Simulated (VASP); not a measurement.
## A VASP study of PbAu2 (r2SCAN + rVV10): structure first, properties next

What structure and properties does r2SCAN + rVV10 give PbAu2, and how near are they to the measured ones? The steps: relaxing cell and atoms (r2SCAN + rVV10), second relaxation, density, ELF and potential (r2SCAN + rVV10), band structure (r2SCAN + rVV10), density of states (r2SCAN + rVV10) and electric field gradients (r2SCAN + rVV10). The start is a cell from a database of measured crystal structures.

Calculated with VASP 6.6.1; r2SCAN with rVV10; plane waves and PAW (Pb_d, Au).

The experiments to compare with:

“Free-carrier dynamics in Au2Pb probed by optical conductivity measurements” (2018, arxiv:1810.10487) reports for Au2Pb, cubic Laves phase, by powder X-ray diffraction, Mo K-alpha (ball-milled crystals grown from lead flux, 300 K): lattice constant a (cubic lattice constant a) 7.911 ± 0.001 Å [room-temperature value from ball-milled powder of flux-grown crystals].

The database entry behind the starting cell is an old determination (1934), so it need not match the best structure at ambient conditions.

## 1. Set-up

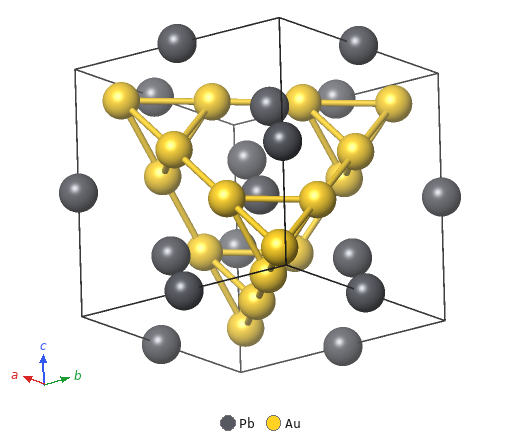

The starting structure, seen from a free direction (lead dark grey, gold yellow). This picture shows the conventional cell, with its axes. Some periodic images of atoms are drawn too.

As a file:

```
Pb Au
1.0
     0.00000    3.96350    3.96350
     3.96350    0.00000    3.96350
     3.96350    3.96350    0.00000
Pb Au
2 4
Direct
  0.00000 0.00000 0.00000
  0.25000 0.25000 0.25000
  0.62500 0.62500 0.62500
  0.12500 0.62500 0.62500
  0.62500 0.62500 0.12500
  0.62500 0.12500 0.62500
```

## 2. Relaxing cell and atoms (r2SCAN + rVV10)

Properties are meant for the cell that this level of theory prefers, so cell and atoms are relaxed first (ISIF = 3) until forces and stress are small; EDIFFG sets the threshold. r2SCAN adds the kinetic-energy density, costs more than a GGA and is run with LASPH. LUSE_VDW switches on a nonlocal correlation term for dispersion.

INCAR reads:

```
SYSTEM = PbAu2
PREC = Accurate
ENCUT = 400
EDIFF = 1E-06
NELM = 100
ISMEAR = 1
SIGMA = 0.2
LREAL = .FALSE.
ALGO = Normal
METAGGA = R2SCAN
LUSE_VDW = .TRUE.
IVDW_NL = 2
BPARAM = 11.95
CPARAM = 0.0093
LASPH = .TRUE.
NBANDS = 44
LORBIT = 11
LWAVE = .FALSE.
LCHARG = .FALSE.
KPAR = 4
IBRION = 2
NSW = 60
ISIF = 3
EDIFFG = -0.01
```

POSCAR reads:

```
PbAu2
1.0
    0.0000000000      3.9635000000      3.9635000000
    3.9635000000      0.0000000000      3.9635000000
    3.9635000000      3.9635000000      0.0000000000
Pb Au
2 4
Direct
    0.0000000000      0.0000000000      0.0000000000
    0.2500000000      0.2500000000      0.2500000000
    0.6250000000      0.6250000000      0.6250000000
    0.1250000000      0.6250000000      0.6250000000
    0.6250000000      0.6250000000      0.1250000000
    0.6250000000      0.1250000000      0.6250000000
```

KPOINTS reads:

```
Automatic mesh
0
Gamma
5 5 5
0 0 0
```

Potentials, in the order of the species: Pb_d and Au (PBE family, release 64).

The run is started by

```sh
> mpirun -np 4 vasp_std
```

Log:

```text
[banner, memory and clock lines left out]
running    4 mpi-ranks, on    1 nodes
 distrk:  each k-point on    1 cores,    4 groups
 distr:  one band on    1 cores,    1 groups

 POSCAR found type information on POSCAR PbAu
 POSCAR found :  2 types and       6 ions
|                                                                             |
|               ----> ADVICE to this user running VASP <----                  |
|                                                                             |
|     You have switched on vdW-DFT.                                           |
|     This routine was written and supplied by Jiri Klimes. We recommend      |
|     that you carefully read and cite the following publications:            |
|       J. Klimes, D.R. Bowler, A. Michelides                                 |
|          J. Phys.: Cond Matt. 22 022201 (2010)                              |
|       J. Klimes, D.R. Bowler, A. Michelides                                 |
|          Phys. Rev. B. 83, 195131 (2011)                                    |
|     and references therein.                                                 |
|                                                                             |

|                                                                             |
|               ----> ADVICE to this user running VASP <----                  |
|                                                                             |
|     You enforced a specific xc type in the INCAR file but a different       |
|     [... a line on the potential file left out ...]
|     I HOPE YOU KNOW WHAT YOU ARE DOING!                                     |
|                                                                             |

 LDA part: xc-table for (None), standard interpolation
 POSCAR, INCAR and KPOINTS ok, starting setup
 FFT: planning ... GRIDC
 FFT: planning ... GRID_SOFT
 FFT: planning ... GRID
 WAVECAR not read
 entering main loop
       N       E                     dE             d eps       ncg     rms          rms(c)
Total rVV10 correction in eV:      1.6406009    82.3488220
Total rVV10 correction in eV:      1.6406009    82.3488220
Total rVV10 correction in eV:      1.6406009    82.3488220
Total rVV10 correction in eV:      1.6406009    82.3488220
DAV:   1     0.409470318055E+03    0.40947E+03   -0.30274E+04   880   0.158E+03
DAV:   2    -0.265731129229E+03   -0.67520E+03   -0.65034E+03   952   0.446E+02
DAV:   3    -0.333938711288E+03   -0.68208E+02   -0.65225E+02   972   0.166E+02
DAV:   4    -0.336884120937E+03   -0.29454E+01   -0.29177E+01  1104   0.321E+01
DAV:   5    -0.336990459911E+03   -0.10634E+00   -0.10630E+00  1176   0.640E+00    0.161E+01
Total rVV10 correction in eV:      1.5675297    82.3488244
Total rVV10 correction in eV:      1.5675297    82.3488244
Total rVV10 correction in eV:      1.5675297    82.3488244
Total rVV10 correction in eV:      1.5675297    82.3488244
DAV:   6    -0.313823653460E+03    0.23167E+02   -0.21477E+01   940   0.344E+01    0.136E+01
Total rVV10 correction in eV:      1.5739312    82.3488246
Total rVV10 correction in eV:      1.5739312    82.3488246
Total rVV10 correction in eV:      1.5739312    82.3488246
Total rVV10 correction in eV:      1.5739312    82.3488246
DAV:   7    -0.313645161916E+03    0.17849E+00   -0.76417E-01  1012   0.555E+00    0.778E+00
Total rVV10 correction in eV:      1.5688640    82.3488245
Total rVV10 correction in eV:      1.5688640    82.3488245
Total rVV10 correction in eV:      1.5688640    82.3488245
Total rVV10 correction in eV:      1.5688640    82.3488245
DAV:   8    -0.313644508101E+03    0.65381E-03   -0.33151E-01   948   0.318E+00    0.766E-01
Total rVV10 correction in eV:      1.5631979    82.3488245
Total rVV10 correction in eV:      1.5631979    82.3488245
Total rVV10 correction in eV:      1.5631979    82.3488245
Total rVV10 correction in eV:      1.5631979    82.3488245
DAV:   9    -0.313631407367E+03    0.13101E-01   -0.56927E-02   972   0.151E+00    0.181E-01
Total rVV10 correction in eV:      1.5623474    82.3488245
Total rVV10 correction in eV:      1.5623474    82.3488245
Total rVV10 correction in eV:      1.5623474    82.3488245
Total rVV10 correction in eV:      1.5623474    82.3488245
DAV:  10    -0.313631884033E+03   -0.47667E-03   -0.38719E-03  1004   0.302E-01    0.829E-02
Total rVV10 correction in eV:      1.5615938    82.3488245
Total rVV10 correction in eV:      1.5615938    82.3488245
Total rVV10 correction in eV:      1.5615938    82.3488245
Total rVV10 correction in eV:      1.5615938    82.3488245
DAV:  11    -0.313632005497E+03   -0.12146E-03   -0.65765E-04  1064   0.197E-01    0.383E-02
Total rVV10 correction in eV:      1.5615950    82.3488245
Total rVV10 correction in eV:      1.5615950    82.3488245
Total rVV10 correction in eV:      1.5615950    82.3488245
Total rVV10 correction in eV:      1.5615950    82.3488245
DAV:  12    -0.313632006988E+03   -0.14906E-05   -0.41300E-05  1196   0.429E-02    0.128E-02
Total rVV10 correction in eV:      1.5616874    82.3488245
Total rVV10 correction in eV:      1.5616874    82.3488245
Total rVV10 correction in eV:      1.5616874    82.3488245
Total rVV10 correction in eV:      1.5616874    82.3488245
DAV:  13    -0.313632000297E+03    0.66906E-05   -0.18697E-05   956   0.308E-02    0.210E-03
Total rVV10 correction in eV:      1.5616688    82.3488245
Total rVV10 correction in eV:      1.5616688    82.3488245
Total rVV10 correction in eV:      1.5616688    82.3488245
Total rVV10 correction in eV:      1.5616688    82.3488245
DAV:  14    -0.313632000114E+03    0.18250E-06   -0.81957E-07   504   0.727E-03
Total rVV10 correction in eV:      1.5616599    82.3488245
Total rVV10 correction in eV:      1.5616599    82.3488245
Total rVV10 correction in eV:      1.5616599    82.3488245
Total rVV10 correction in eV:      1.5616599    82.3488245
Total rVV10 correction in eV:      1.5616652    82.3488245
Total rVV10 correction in eV:      1.5616652    82.3488245
Total rVV10 correction in eV:      1.5616652    82.3488245
Total rVV10 correction in eV:      1.5616652    82.3488245
   1 F= -.31363200E+03 E0= -.31363736E+03  d E =-.313632E+03
 curvature:   0.00 expect dE= 0.000E+00 dE for cont linesearch  0.000E+00
 trial: gam= 0.00000 g(F)=  0.128E-48 g(S)=  0.158E+00 ort = 0.000E+00 (trialstep = 0.100E+01)
 search vector abs. value=  0.158E+00
 bond charge predicted
       N       E                     dE             d eps       ncg     rms          rms(c)
Total rVV10 correction in eV:      1.5607907    82.3488245
Total rVV10 correction in eV:      1.5607907    82.3488245
Total rVV10 correction in eV:      1.5607907    82.3488245
Total rVV10 correction in eV:      1.5607907    82.3488245
DAV:   1    -0.316720334387E+03   -0.30883E+01   -0.78870E+01   948   0.843E+01    0.113E+01
Total rVV10 correction in eV:      1.6206398    82.3488186
Total rVV10 correction in eV:      1.6206398    82.3488186
Total rVV10 correction in eV:      1.6206398    82.3488186
Total rVV10 correction in eV:      1.6206398    82.3488186
DAV:   2    -0.313787497898E+03    0.29328E+01   -0.79812E+00   944   0.224E+01    0.457E+00
Total rVV10 correction in eV:      1.6300179    82.3488187
Total rVV10 correction in eV:      1.6300179    82.3488187
Total rVV10 correction in eV:      1.6300179    82.3488187
Total rVV10 correction in eV:      1.6300179    82.3488187
DAV:   3    -0.313647693388E+03    0.13980E+00   -0.65013E-01  1012   0.650E+00    0.332E+00
Total rVV10 correction in eV:      1.6327326    82.3488188
Total rVV10 correction in eV:      1.6327326    82.3488188
Total rVV10 correction in eV:      1.6327326    82.3488188
Total rVV10 correction in eV:      1.6327326    82.3488188
DAV:   4    -0.313624259089E+03    0.23434E-01   -0.18066E-01  1204   0.373E+00    0.646E-01
Total rVV10 correction in eV:      1.6337391    82.3488188
Total rVV10 correction in eV:      1.6337391    82.3488188
Total rVV10 correction in eV:      1.6337391    82.3488188
Total rVV10 correction in eV:      1.6337391    82.3488188
DAV:   5    -0.313624463087E+03   -0.20400E-03   -0.14341E-02  1156   0.962E-01    0.359E-01
Total rVV10 correction in eV:      1.6332914    82.3488188
Total rVV10 correction in eV:      1.6332914    82.3488188
Total rVV10 correction in eV:      1.6332914    82.3488188
Total rVV10 correction in eV:      1.6332914    82.3488188
DAV:   6    -0.313624429124E+03    0.33963E-04   -0.21995E-03   964   0.236E-01    0.563E-02
Total rVV10 correction in eV:      1.6335696    82.3488188
Total rVV10 correction in eV:      1.6335696    82.3488188
Total rVV10 correction in eV:      1.6335696    82.3488188
Total rVV10 correction in eV:      1.6335696    82.3488188
DAV:   7    -0.313624487722E+03   -0.58598E-04   -0.15321E-04  1256   0.910E-02    0.174E-02
Total rVV10 correction in eV:      1.6336514    82.3488188
Total rVV10 correction in eV:      1.6336514    82.3488188
Total rVV10 correction in eV:      1.6336514    82.3488188
Total rVV10 correction in eV:      1.6336514    82.3488188
DAV:   8    -0.313624499324E+03   -0.11602E-04   -0.55369E-06   944   0.132E-02    0.756E-03
Total rVV10 correction in eV:      1.6336805    82.3488188
Total rVV10 correction in eV:      1.6336805    82.3488188
Total rVV10 correction in eV:      1.6336805    82.3488188
Total rVV10 correction in eV:      1.6336805    82.3488188
DAV:   9    -0.313624502714E+03   -0.33906E-05   -0.18525E-06   600   0.107E-02    0.943E-04
Total rVV10 correction in eV:      1.6336759    82.3488188
Total rVV10 correction in eV:      1.6336759    82.3488188
Total rVV10 correction in eV:      1.6336759    82.3488188
Total rVV10 correction in eV:      1.6336759    82.3488188
DAV:  10    -0.313624502255E+03    0.45938E-06   -0.28675E-07   476   0.528E-03
Total rVV10 correction in eV:      1.6336801    82.3488188
Total rVV10 correction in eV:      1.6336801    82.3488188
Total rVV10 correction in eV:      1.6336801    82.3488188
Total rVV10 correction in eV:      1.6336801    82.3488188
Total rVV10 correction in eV:      1.6336783    82.3488188
Total rVV10 correction in eV:      1.6336783    82.3488188
Total rVV10 correction in eV:      1.6336783    82.3488188
Total rVV10 correction in eV:      1.6336783    82.3488188
   2 F= -.31362450E+03 E0= -.31362965E+03  d E =0.749786E-02
 trial-energy change:    0.007498  1 .order    0.001453   -0.157760    0.160666
 step:   0.4671(harm=  0.4954)  dis= 0.00000  next Energy=  -313.668228 (dE=-0.362E-01)
 bond charge predicted
       N       E                     dE             d eps       ncg     rms          rms(c)
Total rVV10 correction in eV:      1.6342461    82.3488188
Total rVV10 correction in eV:      1.6342461    82.3488188
Total rVV10 correction in eV:      1.6342461    82.3488188
Total rVV10 correction in eV:      1.6342461    82.3488188
DAV:   1    -0.314571591812E+03   -0.94709E+00   -0.21374E+01   940   0.408E+01    0.563E+00
Total rVV10 correction in eV:      1.5998216    82.3488225
Total rVV10 correction in eV:      1.5998216    82.3488225
Total rVV10 correction in eV:      1.5998216    82.3488225
Total rVV10 correction in eV:      1.5998216    82.3488225
DAV:   2    -0.313709156013E+03    0.86244E+00   -0.25945E+00   964   0.127E+01    0.199E+00
Total rVV10 correction in eV:      1.5962334    82.3488225
Total rVV10 correction in eV:      1.5962334    82.3488225
Total rVV10 correction in eV:      1.5962334    82.3488225
Total rVV10 correction in eV:      1.5962334    82.3488225
DAV:   3    -0.313672119207E+03    0.37037E-01   -0.18149E-01  1072   0.346E+00    0.123E+00
Total rVV10 correction in eV:      1.5953538    82.3488225
Total rVV10 correction in eV:      1.5953538    82.3488225
Total rVV10 correction in eV:      1.5953538    82.3488225
Total rVV10 correction in eV:      1.5953538    82.3488225
DAV:   4    -0.313667432123E+03    0.46871E-02   -0.42956E-02  1232   0.180E+00    0.374E-01
Total rVV10 correction in eV:      1.5955791    82.3488225
Total rVV10 correction in eV:      1.5955791    82.3488225
Total rVV10 correction in eV:      1.5955791    82.3488225
Total rVV10 correction in eV:      1.5955791    82.3488225
DAV:   5    -0.313667834545E+03   -0.40242E-03   -0.26107E-03  1156   0.434E-01    0.145E-01
Total rVV10 correction in eV:      1.5956837    82.3488225
Total rVV10 correction in eV:      1.5956837    82.3488225
Total rVV10 correction in eV:      1.5956837    82.3488225
Total rVV10 correction in eV:      1.5956837    82.3488225
DAV:   6    -0.313667892723E+03   -0.58178E-04   -0.38588E-04  1076   0.131E-01    0.194E-02
Total rVV10 correction in eV:      1.5955667    82.3488225
Total rVV10 correction in eV:      1.5955667    82.3488225
Total rVV10 correction in eV:      1.5955667    82.3488225
Total rVV10 correction in eV:      1.5955667    82.3488225
DAV:   7    -0.313667882767E+03    0.99568E-05   -0.27925E-05  1188   0.378E-02    0.171E-02
Total rVV10 correction in eV:      1.5955054    82.3488225
Total rVV10 correction in eV:      1.5955054    82.3488225
Total rVV10 correction in eV:      1.5955054    82.3488225
Total rVV10 correction in eV:      1.5955054    82.3488225
DAV:   8    -0.313667884394E+03   -0.16270E-05   -0.47517E-06   812   0.121E-02    0.556E-03
Total rVV10 correction in eV:      1.5954971    82.3488225
Total rVV10 correction in eV:      1.5954971    82.3488225
Total rVV10 correction in eV:      1.5954971    82.3488225
Total rVV10 correction in eV:      1.5954971    82.3488225
DAV:   9    -0.313667884120E+03    0.27320E-06   -0.86865E-07   516   0.550E-03
Total rVV10 correction in eV:      1.5954910    82.3488225
Total rVV10 correction in eV:      1.5954910    82.3488225
Total rVV10 correction in eV:      1.5954910    82.3488225
Total rVV10 correction in eV:      1.5954910    82.3488225
Total rVV10 correction in eV:      1.5954926    82.3488225
Total rVV10 correction in eV:      1.5954926    82.3488225
Total rVV10 correction in eV:      1.5954926    82.3488225
Total rVV10 correction in eV:      1.5954926    82.3488225
   3 F= -.31366788E+03 E0= -.31367343E+03  d E =-.358840E-01
 curvature:  -0.25 expect dE=-0.245E-06 dE for cont linesearch -0.245E-06
 trial: gam= 0.00000 g(F)=  0.185E-47 g(S)=  0.994E-06 ort =-0.396E-03 (trialstep = 0.893E+00)
 search vector abs. value=  0.994E-06
 reached required accuracy - stopping structural energy minimisation
```

Elapsed: 3.9 min, on 4 MPI ranks of Intel Xeon 6975P-C (Granite Rapids), shared host; peak memory 2 GiB; 15 min of CPU time.

Lines that name or quote the potential files are left out of all logs, and their timing lines are given in words.

(Part 1 of 5 ends here.)

[Lines on the potential files, build, host, timing and source positions are cut from VASP's logs without a mark.]

[Logs are printed without paths, hosts, clocks, repeated set-up lines and the standing remarks that a program may print on its own settings, such as how far it seeks lower states.]

[Hosts, paths, dates, database ids (printed as entryN), source tags and the programs' standing remarks are cut or masked in the printed files.]

[A measured line is paired with the nearest computed mode of its activity, which favours agreement.]

[In band tables of VASP the shares of atoms and orbitals are scaled to a sum of 1 inside the atoms' spheres.]
